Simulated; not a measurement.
# Second-order quadrupolar lines: ³⁹K in K₂ZrF₆

K₂ZrF₆ (space group Cmcm, No. 63). The field gradients at the nuclei come from a PBEsol calculation by the program. ³⁹K has spin 3/2. Drawn is its central transition under fast spinning, to second order in the quadrupolar coupling, with 0.85 ppm of broadening; dotted lines mark the isotropic shift.

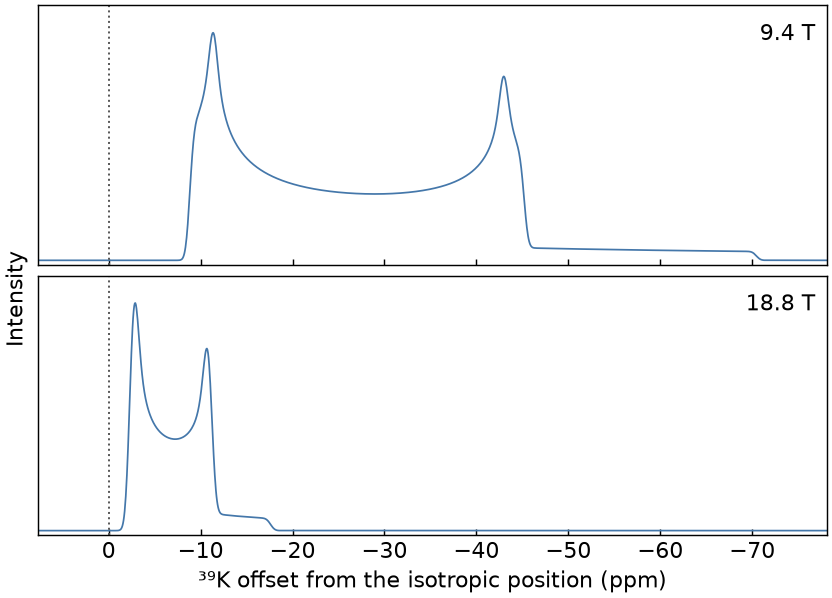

| site | neighbours | atoms in the computed cell | C_Q (MHz) | η |
| --- | --- | --- | --- | --- |
| K | 11 F at 2.70 to 3.37 Å | 4 | 0.63 | 0.06 |

One site gives one such line: its steps and horns come from crystallites in all orientations, not from several sites. The second-order effect pulls the line to the right of its isotropic position, the centre of gravity of K by 28.2 ppm at 9.4 T and by 7.0 ppm at 18.8 T. In ppm it falls with the square of the field, so the width shrinks by the same factor, 4.0.

The run (SCF and fields at the nuclei, PBEsol, K2ZrF6, 18 atoms, k-mesh 3×3×3, cutoff 420 eV) took 1.7 s on 8 threads of Arm Neoverse V1, shared host.
